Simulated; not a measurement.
# V_F-Cd_Sc in Na3ScF6 (P2_1/c), charge −1, part 2 of 2

Wanted: the geometry of V_F-Cd_Sc at charge −1 in Na3ScF6 (P2_1/c), and the states that it brings. We take a cell of 40 host atoms with 1 site emptied and Cd put on another atom's site.

Plane-wave PAW DFT, r2SCAN; relaxation and single points of a defect supercell at fixed charge in a uniform background.

So far: Set-up; Relaxing the atoms, r2SCAN.

### Step 2. Relaxing the atoms, r2SCAN (continued)

Level of this step: plane-wave PAW DFT, r2SCAN; relaxation of all atoms of a defect supercell at fixed charge in a uniform background.

Step by step:

```tsv
step	energy less that of the first step (eV)	largest force component (eV/Å)
1	0.0000	2.9642
2	-1.4056	1.0530
3	-1.7917	0.6321
4	-1.9495	0.2069
5	-1.8755	0.6169
6	-1.9860	0.0328
7	-1.9880	0.0783
8	-1.9906	0.0386
9	-1.9920	0.0153
10	-1.9922	0.0089
```

Relaxation step 5 was tried and not accepted.

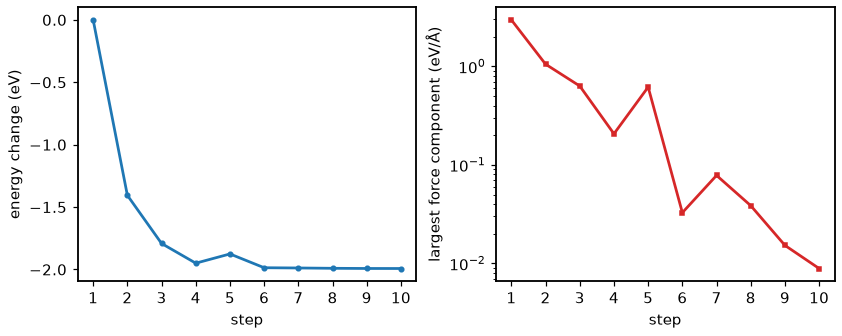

Energy and largest force along the relaxation.

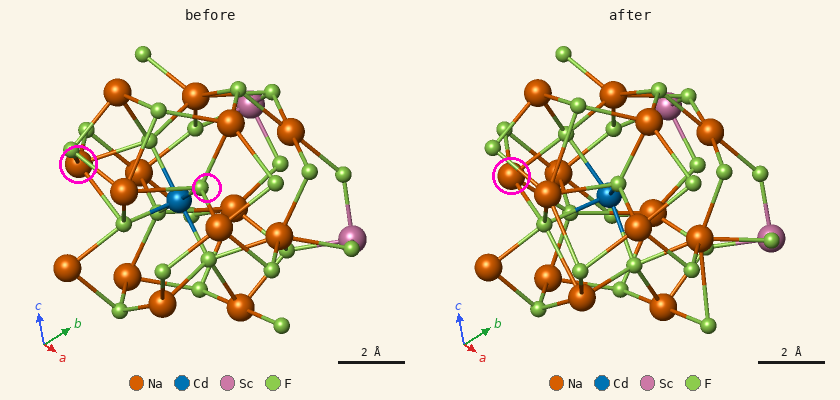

Before and after: the atoms that start within 5 Å of the centre. Na7, which moves most, is ringed if it is among them. A ring with no atom in it marks the empty centre.

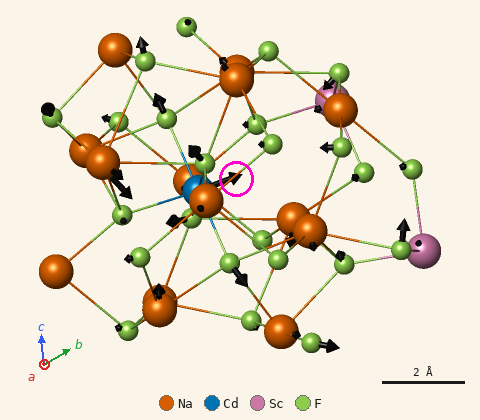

Displacements in the relaxation from the typed sites near the centre, exaggerated, the mean shift taken out; the longest in the cell stands for 0.54 Å. A ring marks the centre wherever it is empty.

The atoms that moved most (Å, from the sites as typed, ahead of the random displacement, the mean shift of all atoms taken out):

```tsv
atom	dx	dy	dz	length
Na7	-0.084	0.096	-0.524	0.539
Cd13	-0.279	0.209	-0.058	0.353
F22	0.007	-0.273	0.051	0.278
F38	0.085	0.127	-0.221	0.268
F18	0.142	0.092	0.199	0.262
F20	0.152	0.161	0.132	0.258
F34	-0.108	-0.082	0.208	0.248
F26	-0.098	0.102	0.198	0.243
```

The relaxed structure:

```xyz
39
Lattice="5.5347 5.7925 -0.0004 -5.5347 5.7925 0.0004 -5.3733 0.0000 8.0428" Properties=species:S:1:pos:R:3 pbc="T T T"
Na    0.0288    2.5296    2.2098
Na    0.1980    8.2573    1.9506
Na   -2.7746    5.4700    1.8530
Na    2.7264    5.4262    1.8711
Na   -5.5114    3.2037    6.0387
Na   -5.5983    9.0295    5.8095
Na   -8.1561    6.2376    5.5827
Na   -2.5247    6.1274    6.1798
Na   -2.7754    2.9735   -0.0510
Na    2.7638    2.8816   -0.0015
Na   -5.4366    5.8052    4.0220
Na    0.0713    5.7390    3.9999
Cd   -2.9638    3.1085    3.9600
Sc   -2.6422    8.6196    4.0145
Sc    0.0255    0.0257    0.0256
Sc   -0.0240    5.8226   -0.0402
F    -7.1479    4.4589    4.6179
F    -1.5813    4.6501    4.8601
F    -6.3742    1.6438    7.4099
F    -6.1808    7.6155    7.5288
F    -3.5732    6.9295    3.4432
F     1.8953    6.7594    3.4264
F     0.9195    4.1654    0.6246
F     1.0032    9.9846    0.7343
F     1.2258    3.8564    3.6053
F    -3.9736    6.9364    0.6375
F     1.6650    6.8428    0.4058
F    -6.5848    7.6171    4.4277
F    -0.9833    7.6208    4.4916
F    -7.0979    4.9209    7.4640
F    -1.5227    4.8073    7.7663
F    -4.7022    5.4175    6.1517
F     0.8812    5.3512    6.2448
F    -3.4667    2.4240    6.0911
F    -3.3425    8.2914    5.8804
F    -6.1983    6.1328    1.9074
F    -0.6693    6.1886    1.8388
F    -1.9263    3.4187    1.9324
F    -1.9844    9.0057    2.1496
```

The largest force component ends at 0.0089 eV/Å, within the tolerance of 0.02 eV/Å. The energy fell by 1.99 eV, counted from the randomly displaced start.

The atoms nearest to the centre after the run:

```tsv
atom	distance (Å)
Cd13	0.657
F38	2.455
F22	2.480
F34	2.499
F18	2.533
Na2	2.759
Na3	2.926
Na5	3.004
F28	3.006
```

### Step 3. Single point

This run also reports how far each state near the gap is spread, and the spin density at the nuclei.

The input, qm1_M1.point/input.yaml:

```yaml
crystal:
  checkpoint: "../qm1_M1.relax.run"
  host: checkpoint
total_charge: -1
basis:
  ecutwfc: 500
  xc_grid: 2
hamiltonian:
  xc: r2scan
kpoints:
  mp_grid: { grid: [1, 1, 1], shift: [0.25, 0.25, 0.25] }
magnetization:
  spin_polarized: true
  initial_magnetization: 1
  spin_locking: { lock_magnetization: hard }
scf:
  occupations: { method: fixed }
  max_iter: 100
output:
  forces: true
  eigenvalues: true
  charged_corrections:
    epsilon: [2.09, 2.07, 2.08]
    static_epsilon: [[8.86, 0.0, -8.14], [0.0, 7.49, 0.0], [-8.14, 0.0, 44.04]]
    defect_position: [0.20596, 0.383767, 0.472248]
  eigenstates: { localisation: true }
  populations: true
  efg: {}
  band_densities: [{ bands: [v1, v1] }, { bands: [c1, c1] }]
  write_density: true
  write_potential: true
  volumetric_format: npy
  elf: true
checkpoint:
  read: "../qm1_M1.relax.run"
  write: "../qm1_M1.point.run"
  compress: false
  write_wavefunctions: false
  write_every: 100000
```

Started as:

```console
dft run input.yaml --threads 2 --pin off --max-ram 3768MiB --backend cpu --events-out ev --progress --plain --runs-dir out
```

Numbers of over 12 decimals in the logs are rounded to 6 here.

The log of the run:

```text
[...]
crystal.checkpoint: the structure is that of <dir>, a `relax` run, at its step 10: its result, under r2scan at a charge of -1 e; 39 atoms read, 0 with a starting moment; crystal.structure_sha256 for this input is
Cd: output.efg is read without spin–orbit coupling, which moves field gradients at and beside such atoms by some per cent and up to a factor of two; PAW files take it under magnetization.noncollinear and magnetization.spin_orbit
[...]
Crystal: 39 atoms, lattice volume = 515.677 Å³
Basis set: ecut = 500 eV, 13079 PW (Γ), exchange–correlation on 120×120×144 points (8 copies of the dense FFT grid, shifted against one another)
Bands: 201, of which v1, the nominal top of the filled ones, is band 162 counted from 1 (161 counted from 0)
Symmetry: 1 space group operations
[...]
k-points: 1
[...]
Stability of the state it starts from, as read at its close in the collinear treatment: not read, because the mixer in use, unlike msr1, does not test its closes by its own steps (another_mixer); its run was given moments
Starting moments: Σ|m| = 1 μB on 39 of 39 sites; this step starts from the density that it was given
[...]
SCF iter   1: F=—  HF=-51234.222536 eV  |F-HF|=—  |Δ(HF+E_count)|=         —  Δρ=7.65e-7 (↑7.65e-7 ↓7.58e-7)  dr2=7.09e-9  dr2_τ=1.75e-10  dr2_m=4.99e-12  M=1.000 μB ∫|m|=1.055 μB  β_m=1.20  ethr=6.94e-12  ⟨swp⟩=3.5  Hψ=999  notcnv=0
[...]
SCF iter   2: F=-51234.222536 eV  HF=-51234.222536 eV  |F-HF|=3.82e-9  |Δ(HF+E_count)|=   2.85e-9  Δρ=5.50e-7 (↑5.50e-7 ↓5.49e-7)  dr2=4.13e-9  dr2_τ=9.46e-11  dr2_m=2.14e-13  M=1.000 μB ∫|m|=1.055 μB  ethr=2.19e-12  ⟨swp⟩=5.0  Hψ=1528  notcnv=0
SCF 1 converged in 2 iterations: F = -51234.222536 eV  dr2 = 4.13e-9
[...]
this state was not tested for a lower state beside it, because the mixer in use, unlike msr1, does not test its closes by its own steps (another_mixer; see scf.mixing.algorithm and scf.lower_state_search)
SCF converged after 2 iterations
Magnetization: 1.0000 μB (162.0000 up, 161.0000 down)
Absolute magnetization: 1.0715 μB (∫|ρ↑−ρ↓|, with the PAW one-centre terms)
[...]
Per-site moments (μB) at R_I (Å): [(0.000307536, 0.893333), (0.00764564, 0.926441), (0.00336487, 0.916245), [... 36 left out ...]
Free energy (F): -51234.222536 eV
[...]
Internal energy: -51234.222536 eV  (E = F + TS)
E sigma→0 (E₀):  -51234.222536 eV
Fermi energy:    5.453476 (↑ 5.453476, ↓ 1.751369) eV
[...]
--- Forces (eV/Å), atoms counted from 1 ---
  atom   1  Na    -0.00247765    -0.00147376    -0.00117059
  atom   2  Na    -0.00209576     0.00350465    -0.00538750
  atom   3  Na    -0.00111785     0.00045890    -0.00009093
  [... 1 atom left out ...]
  atom   5  Na     0.00301045    -0.00161252     0.00009885
  [... 5 atoms left out ...]
  atom  11  Na     0.00001125    -0.00200648     0.00006513
  [... 1 atom left out ...]
  atom  13  Cd     0.00756701    -0.00890679     0.00570627
  [... 4 atoms left out ...]
  atom  18  F     -0.00009103     0.00196099    -0.00156089
  [... 3 atoms left out ...]
  atom  22  F     -0.00768734    -0.00696393    -0.00642485
  [... 5 atoms left out ...]
  atom  28  F      0.00068119     0.00323943    -0.00121182
  [... 5 atoms left out ...]
  atom  34  F     -0.00294360     0.00076693     0.00075385
  [... 3 atoms left out ...]
  atom  38  F      0.00007459     0.00247165    -0.00279644
  [... 1 atom left out ...]
  max |Σ_I F_I| component: 3.00e-3 eV/Å
--- PAW observables at the nuclei: V_zz in 10²¹ V/m², potentials from the cell's mean, atoms counted from 1 ---
  [... 2 lines on atoms farther from the defect left out ...]
  atom   2  Na V_zz =    -1.086069   η = 0.8110   by run symmetry: allowed
            electrostatic potential = -977.264976 V   contact ρ = 5892.545465 e/Å³   contact ρ_s (e/Å³): all electrons +0.395078, valence +0.374543
  atom   3  Na V_zz =    -1.398984   η = 0.7845   by run symmetry: allowed
[...]
atom   5  Na V_zz =    +1.027090   η = 0.1152   by run symmetry: allowed
[...]
atom  11  Na V_zz =    +0.516054   η = 0.1578   by run symmetry: allowed
[...]
atom  13  Cd V_zz =    -1.707380   η = 0.8685   by run symmetry: allowed
[...]
atom  18  F  V_zz =    +3.370866   η = 0.2072   by run symmetry: allowed
[...]
atom  22  F  V_zz =    +3.158099   η = 0.4719   by run symmetry: allowed
[...]
atom  28  F  V_zz =    +2.894541   η = 0.7183   by run symmetry: allowed
[...]
atom  34  F  V_zz =    +3.021286   η = 0.3156   by run symmetry: allowed
[...]
atom  38  F  V_zz =    +3.381140   η = 0.0654   by run symmetry: allowed
[...]
--- Charged-cell corrections in eV (Makov–Payne, q = -1.000 e, ε = [2.090, 2.070, 2.080] of the electrons, [[8.860, 0.000, -8.140], [0.000, 7.490, 0.000], [-8.140, 0.000, 44.040]] with the ions) ---
[...]
F Makov-Payne    = n/a  (the rows are of the electrons' constant alone; dft place-levels tells what screens the charge)
[...]
--- Band table (eV) ---
[...]
--- Löwdin populations: 39 sites ---
  site symbol       q [e]    m [muB]
     0     Na      8.2013     0.0015
     1     Na      8.2650     0.0776
     2     Na      8.2434     0.0454
  [... 1 atom left out ...]
     4     Na      8.2332     0.0381
  [... 5 atoms left out ...]
    10     Na      8.2610     0.0774
  [... 1 atom left out ...]
    12     Cd     18.7688     0.3997
  [... 4 atoms left out ...]
    17      F      7.7649     0.0318
  [... 3 atoms left out ...]
    21      F      7.7621     0.0333
  [... 5 atoms left out ...]
    27      F      7.7723     0.0071
  [... 5 atoms left out ...]
    33      F      7.7632     0.0317
  [... 3 atoms left out ...]
    37      F      7.7633     0.0371
  [... 1 atom left out ...]
  spilling = 0.003063 (of n_electrons = 323.000000)
--- Band densities, each state counted as filled ---
  window                                       electrons  max residual (eV)  cut levels
  bands: [v1, v1]                    1.000000 + 1.000000             1.9e-5           0
  bands: [c1, c1]                    1.000000 + 1.000000             5.4e-6           0
```

The job ended after 16 s (2 threads of AMD EPYC 9R45, shared host; peak memory 1.7 GiB; 30 s of CPU time).

States next to the filling edge at the first k-point, on the run's own zero (eigenstates.tsv). The participation number counts the atoms that a state is spread over, of 39; bands count from 0.

```tsv
spin	band	energy (eV)	occupation	participation	largest share on	share
down	155	1.030	1.00	4.9	F18	0.30
down	156	1.148	1.00	5.3	F28	0.28
down	157	1.178	1.00	4.7	F34	0.34
down	158	1.246	1.00	3.2	F28	0.47
down	159	1.350	1.00	2.8	F28	0.56
down	160	1.751	1.00	5.6	F34	0.22
down	161	6.851	0.00	5.4	Cd13	0.40
down	162	8.290	0.00	1.6	Sc16	0.78
down	163	8.327	0.00	1.9	Sc14	0.72
down	164	8.351	0.00	3.2	Sc14	0.41
down	165	8.361	0.00	4.3	Sc16	0.37
up	156	1.119	1.00	5.8	F34	0.21
up	157	1.149	1.00	4.3	F28	0.35
up	158	1.219	1.00	3.0	F28	0.52
up	159	1.295	1.00	2.7	F28	0.56
up	160	1.621	1.00	5.6	F34	0.22
up	161	5.454	1.00	4.7	Cd13	0.43
up	162	8.289	0.00	1.6	Sc16	0.77
up	163	8.325	0.00	1.9	Sc14	0.72
up	164	8.348	0.00	3.1	Sc14	0.46
up	165	8.359	0.00	4.2	Sc16	0.39
up	166	8.374	0.00	3.0	Sc16	0.54
```

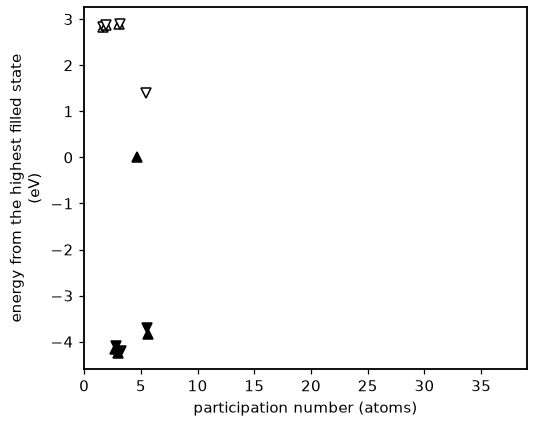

States next to the filling edge at the first k-point: energy against spread. Filled marks are occupied, open marks empty; triangles up and down are the spins.

Under r2SCAN at one point at (¼, ¼, ¼), the highest filled state is spin up, spread over 5 of 39 atoms, and the lowest empty one, 1.40 eV above it, is spin down, spread over 5 of 39 atoms.

Löwdin populations of the atoms near the centre, and their excess over far atoms of the same element, which can also hold differences between inequivalent host sites (the log counts sites from 0):

```tsv
atom	distance from the centre (Å)	electrons	excess
Cd13	0.66	18.769	-
F38	2.45	7.763	0.146
F22	2.48	7.762	0.145
F34	2.50	7.763	0.146
F18	2.53	7.765	0.148
Na2	2.76	8.265	0.065
Na3	2.93	8.243	0.043
Na5	3.00	8.233	0.033
```

The largest moments in the atoms' spheres: Cd13 0.08, F38 0.04, F22 0.03, F34 0.03, F18 0.03, Na2 0.01 μB.

Contact couplings A = (2/3) μ0 ge μB gN μN ρs / (2S h), for each element's most abundant magnetic isotope:

```tsv
atom	isotope	distance from the centre (Å)	contact spin density (e/Å³)	A (MHz)
Cd13	111Cd	0.66	41.2	-5814.3
F38	19F	2.45	0.585	364.9
F22	19F	2.48	0.522	325.6
F34	19F	2.50	0.483	301.4
F18	19F	2.53	0.470	293.1
F24	19F	3.32	0.189	117.9
F32	19F	3.31	0.164	102.0
F21	19F	3.53	0.130	80.8
F29	19F	3.46	0.117	72.8
Na2	23Na	2.76	0.395	69.3
```

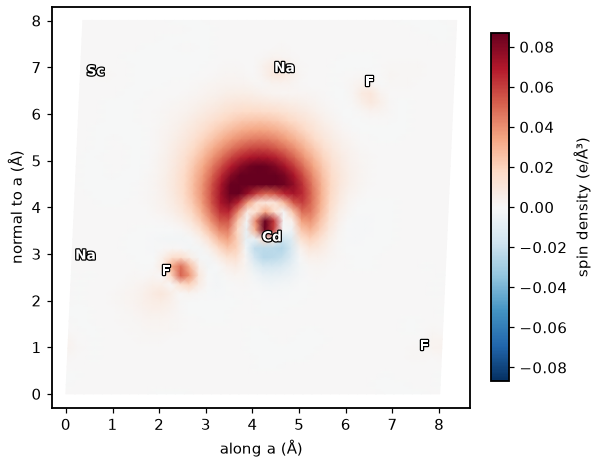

Spin density in the ab plane at fractional z = 0.472, through the centre, with atoms of Na and Cd and Sc and F within 0.45 Å of it.

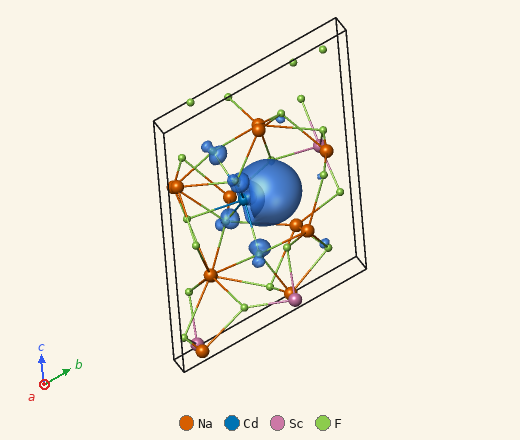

Surface of spin density = 0.033 e/Å³, which holds about 50 % of the integral of its size. Bonds to atoms that aren't drawn are left out.

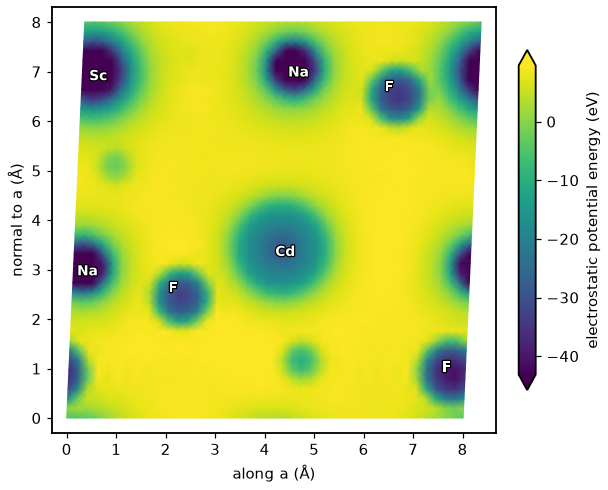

Electrostatic potential energy in the ab plane at fractional z = 0.472, through the centre, with atoms of Na and Cd and Sc and F within 0.45 Å of it. With pseudopotentials it is smooth inside the atoms' cores, unlike the true potential.

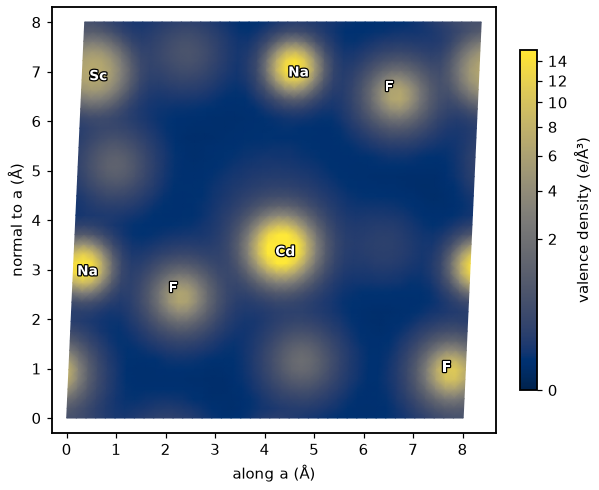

Valence density in the ab plane at fractional z = 0.472, through the centre, with atoms of Na and Cd and Sc and F within 0.45 Å of it. It is the smooth field of the valence electrons, not physical close to the nuclei. The colour scale is stretched toward low values.

### Step 4. Outcome

| Property | Result |
| --- | --- |
| charge | −1 |
| total moment | 1.00 μB, locked in the input |
| energy gained in the first finished relaxation of this state as set up | 1.99 eV, from the randomly displaced start |
| largest displacement from the ideal sites | 0.54 Å |
| atoms nearest to the centre | Cd 0.66, F 2.45, F 2.48, F 2.50, F 2.53, Na 2.76 Å |
| highest filled state at the first k-point | spin up, spread over 5 of 39 atoms |
| lowest empty state at the first k-point | 1.40 eV above it, spin down, spread over 5 of 39 atoms |
| largest contact hyperfine coupling | -5814 MHz (111Cd, Cd13) |

At charge −1 the cell relaxes by 1.99 eV from its start (a figure that depends in part on that start) in its first finished relaxation; after the last one (r2SCAN) atoms stand up to 0.54 Å from the ideal sites; at the first k-point the highest filled state is spread over 5 of 39 atoms and the lowest empty one lies 1.40 eV above it. The energy fell by 1.992 eV from the randomly displaced start; against the sites as typed, Na7 ends farthest off, by 0.54 Å, once the mean shift is taken out. Keep in mind: one k-point off the zone centre stands for the whole zone; the images are only 8.0 Å apart; r2SCAN makes the gap too small and tends to spread out bound carriers; spin–orbit coupling, which can matter with heavy atoms, is left out.

[Logs are printed without paths, hosts, clocks, repeated set-up lines and the standing remarks that a program may print on its own settings, such as how far it seeks lower states.]

[Hosts, paths, dates, database ids (printed as entryN), source tags and the programs' standing remarks are cut or masked in the printed files.]

[A defect's name tells the site on which it was built; relaxed atoms can leave that site.]

[For some hosts the program warned that the k-mesh of the response run may be too coarse for force constants and the static dielectric constant; such warnings are not shown here.]
